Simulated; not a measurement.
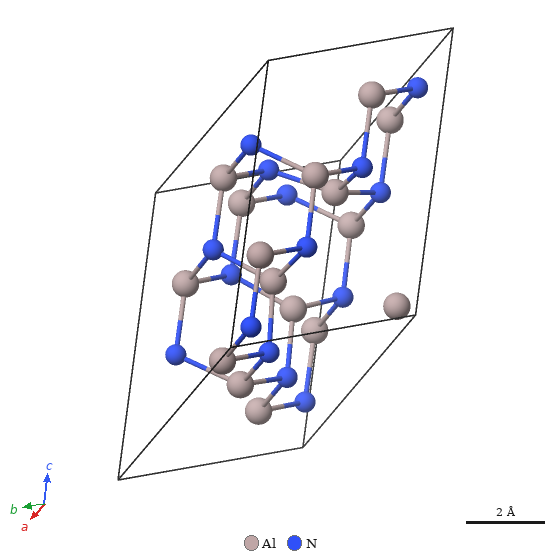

The figure gives a ball-and-stick picture of the atoms, viewed from a general direction. The parallelepiped is the supercell. The host is AlN, in a cell of 32 sites, and the cell carries a charge of +2.

Describe the defect.

A nitrogen vacancy. Around the empty site lie four Al at about 2.1 Å.

Run with an electronic-structure code, DFT PBE, scalar-relativistic, plane waves, PAW and these settings: 420 eV cutoff, the zone sampled with 4×4×4 points, Gaussian smearing of 0.01 eV, collinear spins.

Is a magnetic moment found?

Yes, 1.0 μB in the cell.

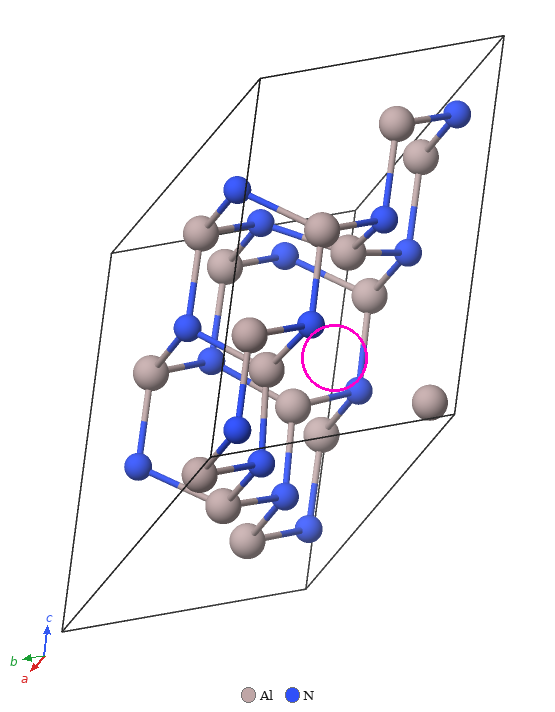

The same cell with a ring at the defect's site.

The atoms were relaxed in the host's cell with the program, DFT PBE, scalar-relativistic, plane waves, PAW.

Cost: the PBE relaxation behind this (31 atoms in its input) took 49 s (wall time) on 4 threads of Arm Neoverse V1, with a peak memory of 1 GiB. The machine was shared, so the time is rough. The program was a development build.
